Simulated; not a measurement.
# Relaxation around Pt on the Ca site in CaO

Pt on the Ca site in CaO, a crystal with space group Fm3̄m: neutral, in a supercell of 54 atoms. The atoms were relaxed with r²SCAN.

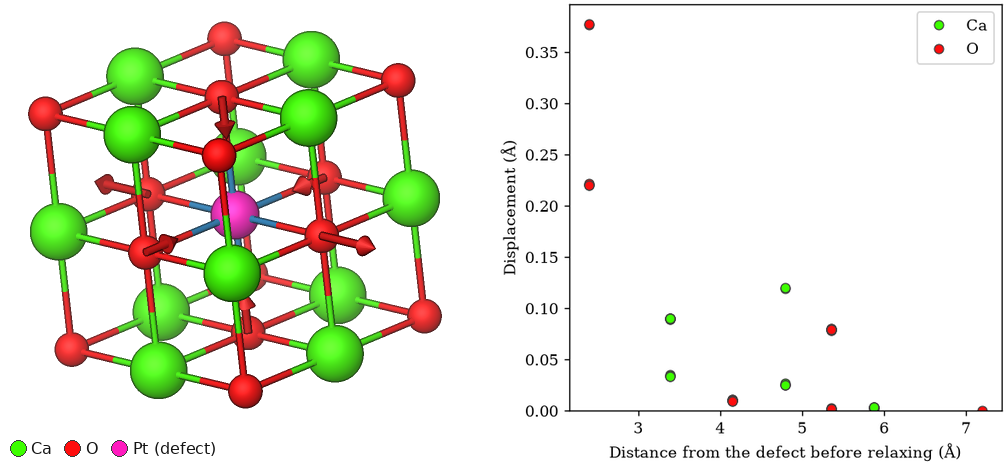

Left: the surroundings of the defect before relaxing, with arrows 4 times as long as the displacements. Right: how far each other atom moves.

The nearest neighbours of the Pt atom are six O. Some of them move toward it and others away: O from 2.40 Å to 2.18–2.78 Å. The largest displacement of another atom is 0.38 Å; beyond 5.1 Å, half the shortest distance between a defect and its periodic image, no atom moves by more than 0.08 Å.

The run (relaxation of atoms, r2SCAN, Ca26PtO27, 54 atoms, k-mesh 1×1×1, cutoff 500 eV) took 10 min on 4 threads of AMD EPYC 7571, shared host.
